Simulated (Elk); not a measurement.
# CdF2: what the settings do to the optical spectrum

How far do the settings move the optical read-outs of CdF2?

Main program and level: Elk 11.2.3 (patched build); DFT, LDA, all-electron APW+lo, Dirac cores, scalar-relativistic bands, independent-particle optical response without local fields.

### 1. Starting point

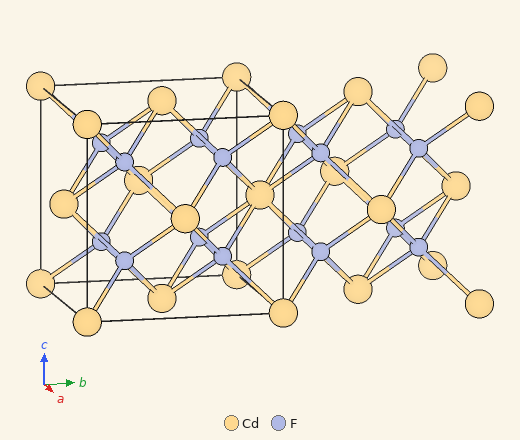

The cell as given, slightly off an axis (cadmium orange, fluorine light blue). 1×2×1 cells are drawn. This picture shows the conventional cell, with its axes. Some periodic images of atoms are drawn too.

### 2. Ground state

First the ground state: is it a metal or has it a gap?

This step: DFT, LDA, all-electron APW+lo, Dirac cores, scalar-relativistic bands, ground state (Elk 11.2.3 (patched build)).

elk.in

```
tasks
  0
  120

xctype
  3

nempty
  9

lorbcnd
  .true.

rgkmax
  7.0

swidth
  0.0018375

maxscl
  100

epsengy
  1e-05

sppath
  './'

avec
  0.000000000000 5.090922179742 5.090922179742
  5.090922179742 0.000000000000 5.090922179742
  5.090922179742 5.090922179742 0.000000000000

atoms
  2
  'Cd.in'
  1
  0.000000000000 0.000000000000 0.000000000000   0.000 0.000 0.000
  'F.in'
  2
  0.750000000000 0.750000000000 0.750000000000   0.000 0.000 0.000
  0.250000000000 0.250000000000 0.250000000000   0.000 0.000 0.000

ngridk
  8 8 8
```

The run is started by

```console
$ OMP_NUM_THREADS=4 elk
```

Numbers of over 12 decimals in the logs are rounded to 6 here.

What it wrote:

```text
┌─────────────────────────┐
│ Elk code version 11.2.3 │
└─────────────────────────┘

All units are atomic (Hartree, Bohr, etc.)

┌─────────────────────────────────────────────────┐
│ Ground-state run starting from atomic densities │
└─────────────────────────────────────────────────┘

Lattice vectors :
   0.000000000       5.090922180       5.090922180
   5.090922180       0.000000000       5.090922180
   5.090922180       5.090922180       0.000000000

Reciprocal lattice vectors :
 -0.6170969704      0.6170969704      0.6170969704
[...]
muffin-tins (core leakage)
  species : 1 (Cd)
[...]
species : 2 (F)
   atom 1                    :    8.821712863     ( -0.4662047263E-05)
   atom 2                    :    8.821712863     ( -0.4662047263E-05)
 total in muffin-tins        :    63.84090398
 total calculated charge     :    65.99932731
 total charge                :    66.00000000
 error                       :   0.6726898113E-03

┌──────────────────────────────┐
│ Self-consistent loop stopped │
└──────────────────────────────┘

Warning : core states of species 1 leak from the muffin-tin :   0.5111434001E-03

Wrote STATE.OUT
[key lines of the parts left out:]
total energy                :     -5789.7881866833
```

It took 7.8 s on 4 threads of Arm Neoverse V1, shared host; peak memory 0.09 GiB.

Read-outs, printed or worked out from the files:

```
total energy           : -5790 Ha
Fermi energy           : 0.8564 eV
DOS at the Fermi level : 2.00e-9 states/eV/cell
gap on the k-mesh      : 2.799 eV
direct gap on the mesh : 3.273 eV
```

There is a gap, 2.80 eV on this mesh (points off the mesh can give less), so no carriers' term is needed.

### 3. Independent particles

With the density converged, the vertical transitions are summed over the zone.

This step: DFT, LDA, all-electron APW+lo, Dirac cores, scalar-relativistic bands, independent-particle optical response without local fields (Elk 11.2.3 (patched build)).

elk.in: that of step 2 with these lines changed.

```diff
@@ -1,4 +1,6 @@
 tasks
-  0
-  120
+  121
+
+optcomp
+  1 1
 
@@ -17,9 +19,7 @@
 swidth
-  0.0018375
+  0.0055124
 
-maxscl
-  100
-
-epsengy
-  1e-05
+wplot
+  400 100 0
+  0.0 0.58799
```

The run is started by

```console
$ OMP_NUM_THREADS=4 elk
```

What it wrote:

```text
┌─────────────────────────────────┐
│ Elk code version 11.2.3 started │
└─────────────────────────────────┘

┌────────────────────┐
│ Current task : 121 │
└────────────────────┘
Info(checkmt): changed muffin-tin radius of species 1 (Cd) from   2.6000 to   2.4637
Info(checkmt): changed muffin-tin radius of species 2 (F) from   2.0000 to   1.8952

Info(dielectric):
 dielectric tensor written to EPSILON_ij.OUT
 optical conductivity written to SIGMA_ij.OUT
 for components
  i = 1, j = 1

┌──────────────────┐
│ Elk code stopped │
└──────────────────┘
```

Elapsed: 1 s, on 4 threads; peak memory 0.04 GiB.

Read-outs, printed or worked out from the files:

| Item | Value |
| --- | --- |
| electronic dielectric constant ε∞, mean over x, y and z (by symmetry where fewer were run) | 2.902 |

The Im ε, E ∥ x has structure finer than the step of the table below, so its rows give means over 1 eV, whole bins alone (the curve runs from 0 to 16.0 eV). Peaks (eV: height): 4.9: 1.41, 6.1: 1.67, 7.0: 1.75, 9.8: 2.67, 12.2: 2.45, 13.4: 2.79.

Sum at mesh points, not converged in k; values under the direct gap are tails of Lorentzian lines. Im ε, E ∥ x against photon energy; means over each step:

| photon energy (eV) | Im ε, E ∥ x |
| --- | --- |
| 1 | 0.00886 |
| 2 | 0.0226 |
| 3 | 0.0700 |
| 4 | 0.565 |
| 5 | 1.27 |
| 6 | 1.34 |
| 7 | 1.31 |
| 8 | 1.17 |
| 9 | 1.48 |
| 10 | 2.41 |
| 11 | 1.32 |
| 12 | 1.98 |
| 13 | 2.31 |
| 14 | 2.39 |
| 15 | 1.55 |

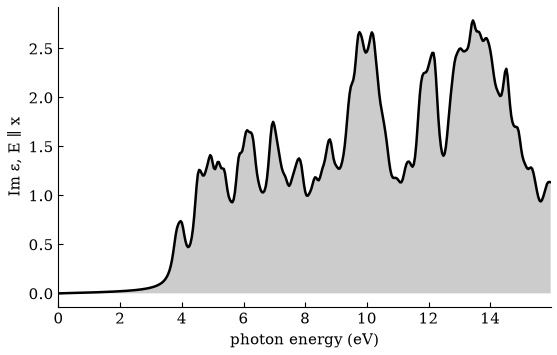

Im ε, E ∥ x, plotted against photon energy.

### 4. RPA with local fields

The induced potential is part of this response.

This step: DFT, LDA, all-electron APW+lo, Dirac cores, scalar-relativistic bands, RPA, optical limit (Elk 11.2.3 (patched build)).

elk.in: that of step 3 with these lines changed.

```diff
@@ -1,3 +1,9 @@
 tasks
-  121
+  320
+
+fxctype
+  1
+
+gmaxrf
+  2.0
```

The run is started by

```console
$ OMP_NUM_THREADS=4 elk
```

What it wrote:

```text
┌─────────────────────────────────┐
│ Elk code version 11.2.3 started │
└─────────────────────────────────┘

┌────────────────────┐
│ Current task : 320 │
└────────────────────┘
Info(checkmt): changed muffin-tin radius of species 1 (Cd) from   2.6000 to   2.4637
Info(checkmt): changed muffin-tin radius of species 2 (F) from   2.0000 to   1.8952

Info(tddftlr):
 Dielectric tensor written to EPSILON_TDDFT_ij.OUT
 Inverse written to EPSINV_TDDFT_ij.OUT
 Macroscopic part written to EPSM_TDDFT_ij.OUT
 for components
  i = 1, j = 1

 Faraday angle parameters Δδ and Δβ written to FARADAY.OUT
 MOKE Kerr angle written to KERR_TDDFT.OUT
 Magnetic linear dichroism (MLD) spectrum written to MLD.OUT

 Note that the q-vector is zero and therefore the head of the
 tensor is a 3 × 3 matrix and the wings are 3 × ngrf matrices

┌──────────────────┐
│ Elk code stopped │
└──────────────────┘
```

The job ended after 79 s (4 threads; peak memory 0.07 GiB; 5.1 min of CPU time).

Numbers from this step:

- electronic dielectric constant ε∞, mean over x, y and z (by symmetry where fewer were run): 2.825

The runs together. The Im ε by photon energy; read off at these points:

```
photon energy (eV)  base run  RPA with local fields
               0.0         0                      -
               1.0   0.00869                0.00866
               2.0    0.0218                 0.0218
               3.0    0.0593                 0.0593
               4.0     0.722                  0.726
               5.0      1.33                   1.34
               6.0      1.51                   1.52
               7.0      1.72                   1.75
               8.0      1.04                   1.04
               9.0      1.31                   1.35
               9.8      2.65                   2.68
              10.0      2.47                   2.46
              11.0      1.16                   1.15
              12.0      2.32                   2.18
              12.2      2.38                   2.28
              13.0      2.50                   2.11
              13.4      2.75                   2.43
              14.0      2.48                   2.21
              14.5      2.28                   1.99
              15.0      1.48                   1.35
```

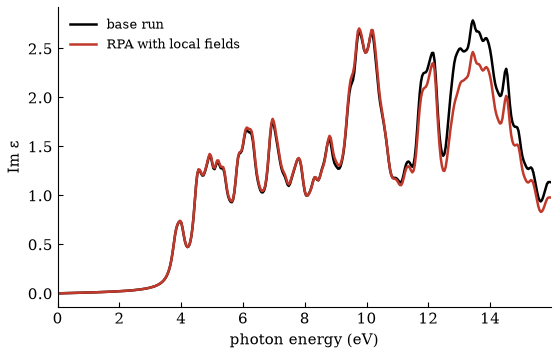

Im ε against photon energy.

ε∞ goes from 2.90 to 2.82, at 9.9 times the base run's time with the bands' step included (this step alone took 79 s, against 1 s).

### 5. Bootstrap kernel

A long-range kernel whose strength is iterated with ε.

This step: DFT, LDA, all-electron APW+lo, Dirac cores, scalar-relativistic bands, linear-response TDDFT with the bootstrap kernel, optical limit (Elk 11.2.3 (patched build)).

elk.in: that of step 4 with these lines changed.

```diff
@@ -4,3 +4,3 @@
 fxctype
-  1
+  210
```

The run is started by

```console
$ OMP_NUM_THREADS=4 elk
```

What it wrote:

```text
┌─────────────────────────────────┐
│ Elk code version 11.2.3 started │
└─────────────────────────────────┘

┌────────────────────┐
│ Current task : 320 │
└────────────────────┘
Info(checkmt): changed muffin-tin radius of species 1 (Cd) from   2.6000 to   2.4637
Info(checkmt): changed muffin-tin radius of species 2 (F) from   2.0000 to   1.8952
Info(tddftlr): done 10 bootstrap iterations
 head of matrix v⁻¹⸍² f_xc v⁻¹⸍² :   0.2714209621
  multiplied by -4π gives α :   -3.410776403

Info(tddftlr):
 Dielectric tensor written to EPSILON_TDDFT_ij.OUT
 Inverse written to EPSINV_TDDFT_ij.OUT
 Macroscopic part written to EPSM_TDDFT_ij.OUT
 for components
  i = 1, j = 1

 Faraday angle parameters Δδ and Δβ written to FARADAY.OUT
 MOKE Kerr angle written to KERR_TDDFT.OUT
 Magnetic linear dichroism (MLD) spectrum written to MLD.OUT

 Note that the q-vector is zero and therefore the head of the
 tensor is a 3 × 3 matrix and the wings are 3 × ngrf matrices

┌──────────────────┐
│ Elk code stopped │
└──────────────────┘
```

Elapsed: 79 s, on 4 threads; peak memory 0.07 GiB; 5.1 min of CPU time.

Read-outs, printed or worked out from the files:

```
electronic dielectric constant ε∞, mean over x, y and z (by symmetry where fewer were run) : 3.481
```

The Im ε has structure finer than the step of the table below, so its rows give means over 0.5 eV, whole bins alone (the curve runs from 0.0400 to 16.0 eV). Peaks (eV: height): RPA with local fields 4.92: 1.42, 6.12: 1.69, 6.96: 1.78, 9.76: 2.70, 12.16: 2.35, 13.44: 2.46; bootstrap kernel 4.52: 3.07, 6.04: 2.88, 6.92: 2.81, 8.76: 2.55, 9.68: 3.64, 11.76: 2.71, 13.40: 2.51.

The runs together. Im ε against photon energy; means over each step:

```csv
photon energy (eV),RPA with local fields,bootstrap kernel
0.5,0.00414,0.00767
1.0,0.00870,0.0163
1.5,0.0143,0.0271
2.0,0.0220,0.0428
2.5,0.0345,0.0698
3.0,0.0616,0.134
3.5,0.202,0.515
4.0,0.614,1.47
4.5,0.993,2.44
5.0,1.34,2.59
5.5,1.11,2.00
6.0,1.52,2.71
6.5,1.25,1.92
7.0,1.53,2.35
7.5,1.22,1.82
8.0,1.15,1.73
8.5,1.26,2.11
9.0,1.42,2.29
9.5,2.14,3.40
10.0,2.59,2.89
10.5,1.89,1.77
11.0,1.16,1.35
11.5,1.41,1.95
12.0,2.18,2.50
12.5,1.50,1.71
13.0,2.06,2.43
13.5,2.34,2.32
14.0,2.13,1.83
14.5,1.80,1.52
15.0,1.34,1.11
15.5,0.990,0.864
```

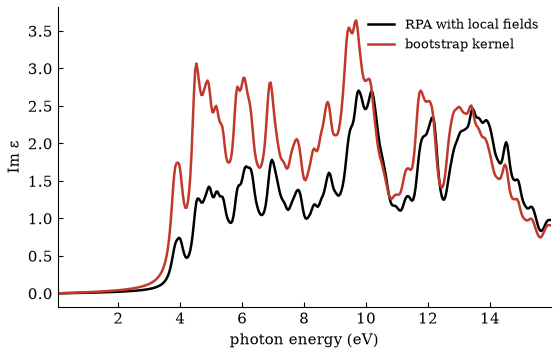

Im ε against photon energy.

Against “RPA with local fields”: ε∞ goes from 2.82 to 3.48, at about the same cost with the bands' step included (this step alone took 79 s, against 79 s).

### 6. Ground state with PBE

The potential changes, so the ground state is converged anew from the last density.

This step: DFT, PBE, all-electron APW+lo, Dirac cores, scalar-relativistic bands, ground state (Elk 11.2.3 (patched build)).

elk.in: that of step 5 with these lines changed.

```diff
@@ -1,15 +1,7 @@
 tasks
-  320
-
-fxctype
-  210
-
-gmaxrf
-  2.0
-
-optcomp
-  1 1
+  1
+  120
 
 xctype
-  3
+  20
 
@@ -25,7 +17,9 @@
 swidth
-  0.0055124
+  0.0018375
 
-wplot
-  400 100 0
-  0.0 0.58799
+maxscl
+  100
+
+epsengy
+  1e-05
```

The run is started by

```console
$ OMP_NUM_THREADS=4 elk
```

What it wrote:

```text
083208595
 correlation                 :     -3.197253
 electron entropic           :    -0.42980889940818E-11
 total energy                :     -5794.3429212978

Density of states at Fermi energy :   0.5442001222E-07
 (states/Hartree/unit cell)

Estimated indirect band gap :   0.1030260216
 from k-point 29 to k-point 1
Estimated direct band gap   :   0.1204639379
 at k-point 1

Charges :
 core                        :    34.00000000
 valence                     :    32.00000000
 interstitial                :    2.158084333
[...]
muffin-tins (core leakage)
  species : 1 (Cd)
[...]
species : 2 (F)
   atom 1                    :    8.855589112     ( -0.2910736669E-06)
   atom 2                    :    8.855589112     ( -0.2910736669E-06)
 total in muffin-tins        :    63.89990837
 total calculated charge     :    65.99931054
 total charge                :    66.00000000
 error                       :   0.6894627423E-03

┌──────────────────────────────┐
│ Self-consistent loop stopped │
└──────────────────────────────┘

Warning : core states of species 1 leak from the muffin-tin :   0.5039082150E-03

Wrote STATE.OUT
[key lines of the parts left out:]
total energy                :     -5795.8765090871
```

Elapsed: 9.2 s, on 4 threads; peak memory 0.09 GiB.

This step gave:

| Quantity | Value |
| --- | --- |
| total energy | -5796 Ha |
| Fermi energy | 1.242 eV |
| gap on the k-mesh | 3.104 eV |
| direct gap on the mesh | 3.596 eV |

With PBE the gap on the mesh is 3.10 eV, against 2.80 eV in the first ground state.

### 7. Functional PBE

The cell stays as it is, so only the potential changes with the functional.

This step: DFT, PBE, all-electron APW+lo, Dirac cores, scalar-relativistic bands, independent-particle optical response without local fields (Elk 11.2.3 (patched build)).

elk.in: that of step 6 with these lines changed.

```diff
@@ -1,4 +1,6 @@
 tasks
-  1
-  120
+  121
+
+optcomp
+  1 1
 
@@ -17,9 +19,7 @@
 swidth
-  0.0018375
+  0.0055124
 
-maxscl
-  100
-
-epsengy
-  1e-05
+wplot
+  400 100 0
+  0.0 0.58799
```

The run is started by

```console
$ OMP_NUM_THREADS=4 elk
```

What it wrote:

```text
┌─────────────────────────────────┐
│ Elk code version 11.2.3 started │
└─────────────────────────────────┘

Info(readinput): the functional depends on the density's gradient
 muffin-tin radial points multiplied by    2.00000
 (not where nrmtscf is given)

┌────────────────────┐
│ Current task : 121 │
└────────────────────┘
Info(checkmt): changed muffin-tin radius of species 1 (Cd) from   2.6000 to   2.4637
Info(checkmt): changed muffin-tin radius of species 2 (F) from   2.0000 to   1.8952

Info(dielectric):
 dielectric tensor written to EPSILON_ij.OUT
 optical conductivity written to SIGMA_ij.OUT
 for components
  i = 1, j = 1

┌──────────────────┐
│ Elk code stopped │
└──────────────────┘
```

Run time: 1.1 s. Hardware: 4 threads; peak memory 0.04 GiB.

Read-outs, printed or worked out from the files:

| Property | Result |
| --- | --- |
| electronic dielectric constant ε∞, mean over x, y and z (by symmetry where fewer were run) | 2.764 |

The Im ε has structure finer than the step of the table below, so its rows give means over 1 eV, whole bins alone (the curve runs from 0 to 16.0 eV). Peaks (eV: height): base run 4.9: 1.41, 6.1: 1.67, 7.0: 1.75, 9.8: 2.67, 12.2: 2.45, 13.4: 2.79; functional PBE 6.3: 1.56, 7.2: 1.68, 8.0: 1.38, 9.0: 1.48, 10.4: 2.58, 12.5: 2.37, 13.8: 2.60.

The runs together. Im ε against photon energy; means over each step:

```csv
photon energy (eV),base run,functional PBE
1,0.00886,0.00718
2,0.0226,0.0176
3,0.0700,0.0438
4,0.565,0.364
5,1.27,1.06
6,1.34,1.22
7,1.31,1.30
8,1.17,1.14
9,1.48,1.24
10,2.41,2.06
11,1.32,1.55
12,1.98,1.67
13,2.31,1.88
14,2.39,2.43
15,1.55,1.81
```

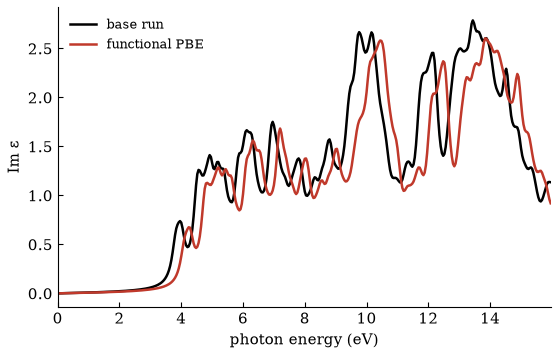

Im ε against photon energy.

ε∞ goes from 2.90 to 2.76, at about the same cost with the bands' step included (this step alone took 1.1 s, against 1 s).

### 8. Ground state with TB-mBJ

This step: DFT, mBJ, all-electron APW+lo, Dirac cores, scalar-relativistic bands, ground state (Elk 11.2.3 (patched build)).

elk.in: that of step 7 with these lines changed.

```diff
@@ -1,9 +1,10 @@
 tasks
-  121
-
-optcomp
-  1 1
+  1
+  120
 
 xctype
-  20
+  100 208 12
+
+metagga
+  .true.
 
@@ -19,7 +20,9 @@
 swidth
-  0.0055124
+  0.0018375
 
-wplot
-  400 100 0
-  0.0 0.58799
+maxscl
+  100
+
+epsengy
+  1e-05
```

The run is started by

```console
$ OMP_NUM_THREADS=4 elk
```

What it wrote:

```text
 energy                :     -5618.3118714729

Density of states at Fermi energy :   0.5442107221E-07
 (states/Hartree/unit cell)

Estimated indirect band gap :   0.1151530525
 from k-point 29 to k-point 1
Estimated direct band gap   :   0.1332403915
 at k-point 1

Charges :
 core                        :    34.00000000
 valence                     :    32.00000000
 interstitial                :    2.095344074
 muffin-tins (core leakage)
  species : 1 (Cd)
   atom 1                    :    46.18774052     (  0.5033460492E-03)
[...]
muffin-tins (core leakage)
  species : 1 (Cd)
[...]
species : 2 (F)
   atom 1                    :    9.124659821     ( -0.3496797207E-07)
   atom 2                    :    9.124659821     ( -0.3496797207E-07)
 total in muffin-tins        :    64.34984038
 total calculated charge     :    65.99929587
 total charge                :    66.00000000
 error                       :   0.7041310722E-03

Tran-Blaha '09 constant c :    1.531282765

┌──────────────────────────────┐
│ Self-consistent loop stopped │
└──────────────────────────────┘

Warning : core states of species 1 leak from the muffin-tin :   0.4206155171E-03

Wrote STATE.OUT
[key lines of the parts left out:]
total energy                :     -5619.1555466714
```

Wall time 59 s (4 threads); peak memory 0.22 GiB.

Read-outs, printed or worked out from the files:

```
Fermi energy           : 3.096 eV
gap on the k-mesh      : 6.903 eV
direct gap on the mesh : 7.378 eV
```

With TB-mBJ the gap on the mesh is 6.90 eV, against 2.80 eV in the first ground state.

### 9. Functional TB-mBJ

TB-mBJ opens gaps towards measured values at semilocal cost, and tends to narrow the bands.

This step: DFT, mBJ, all-electron APW+lo, Dirac cores, scalar-relativistic bands, independent-particle optical response without local fields (Elk 11.2.3 (patched build)).

elk.in: that of step 8 with these lines changed.

```diff
@@ -1,4 +1,6 @@
 tasks
-  1
-  120
+  121
+
+optcomp
+  1 1
 
@@ -20,9 +22,7 @@
 swidth
-  0.0018375
+  0.0055124
 
-maxscl
-  100
-
-epsengy
-  1e-05
+wplot
+  400 100 0
+  0.0 0.58799
```

The run is started by

```console
$ OMP_NUM_THREADS=4 elk
```

What it wrote:

```text
┌─────────────────────────────────┐
│ Elk code version 11.2.3 started │
└─────────────────────────────────┘

Info(readinput): parameters set by metagga option
 lmaxi : 2
 gmaxvr :    16.00000000
 nrmtscf :    3.000000000
 msmgmt : 4
 epspot :    1000000.000
 epsengy :   0.1000000000E-05
 rminall :   0.1000000000E-04

┌────────────────────┐
│ Current task : 121 │
└────────────────────┘
Info(checkmt): changed muffin-tin radius of species 1 (Cd) from   2.6000 to   2.4637
Info(checkmt): changed muffin-tin radius of species 2 (F) from   2.0000 to   1.8952

Info(dielectric):
 dielectric tensor written to EPSILON_ij.OUT
 optical conductivity written to SIGMA_ij.OUT
 for components
  i = 1, j = 1

┌──────────────────┐
│ Elk code stopped │
└──────────────────┘
```

Wall time 1.2 s (4 threads); peak memory 0.05 GiB; 4.7 s of CPU time.

Read-outs, printed or worked out from the files:

* electronic dielectric constant ε∞, mean over x, y and z (by symmetry where fewer were run): 1.903

TB-mBJ gaps from this build of Elk lie 0.1 to 0.25 eV off published all-electron values in test cases.

The Im ε has structure finer than the step of the table below, so its rows give means over 0.5 eV, whole bins alone (the curve runs from 0 to 16.0 eV). Peaks (eV: height): base run 4.92: 1.41, 6.12: 1.67, 6.96: 1.75, 9.76: 2.67, 12.16: 2.45, 13.44: 2.79; functional TB-mBJ 8.64: 0.616, 9.48: 0.931, 10.60: 0.815, 11.56: 0.815, 14.04: 1.24.

The runs together. Table of Im ε by photon energy; means over each step:

```
photon energy (eV)  base run  functional TB-mBJ
               0.5   0.00416             5.7e-4
               1.0   0.00873            0.00114
               1.5    0.0143            0.00175
               2.0    0.0220            0.00240
               2.5    0.0345            0.00311
               3.0    0.0615            0.00392
               3.5     0.202            0.00485
               4.0     0.611            0.00596
               4.5     0.989            0.00733
               5.0      1.32            0.00912
               5.5      1.09             0.0116
               6.0      1.50             0.0152
               6.5      1.23             0.0215
               7.0      1.51             0.0360
               7.5      1.20              0.122
               8.0      1.15              0.315
               8.5      1.27              0.565
               9.0      1.38              0.527
               9.5      2.09              0.721
              10.0      2.57              0.667
              10.5      1.86              0.756
              11.0      1.18              0.708
              11.5      1.49              0.765
              12.0      2.31              0.732
              12.5      1.68              0.675
              13.0      2.42              0.596
              13.5      2.66              0.794
              14.0      2.41               1.13
              14.5      2.05               1.11
              15.0      1.50              0.828
              15.5      1.10              0.890
```

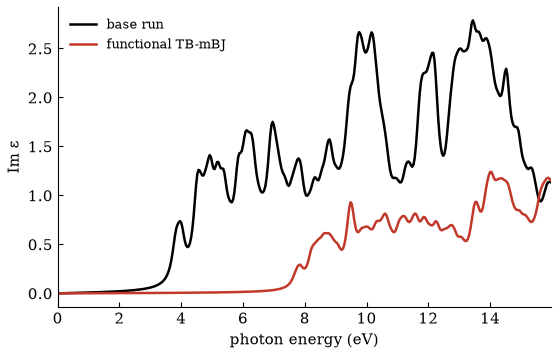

Im ε, plotted against photon energy.

ε∞ goes from 2.90 to 1.90, at 6.8 times the base run's time with the bands' step included (this step alone took 1.2 s, against 1 s).

(Part 1 of 2 ends here.)

[Machine, clock and banner lines and Python warnings are left out of the logs.]

[Logs are printed without paths, hosts, clocks, repeated set-up lines and the standing remarks that a program may print on its own settings, such as how far it seeks lower states.]

[Hosts, paths, dates, database ids (printed as entryN), source tags and the programs' standing remarks are cut or masked in the printed files.]
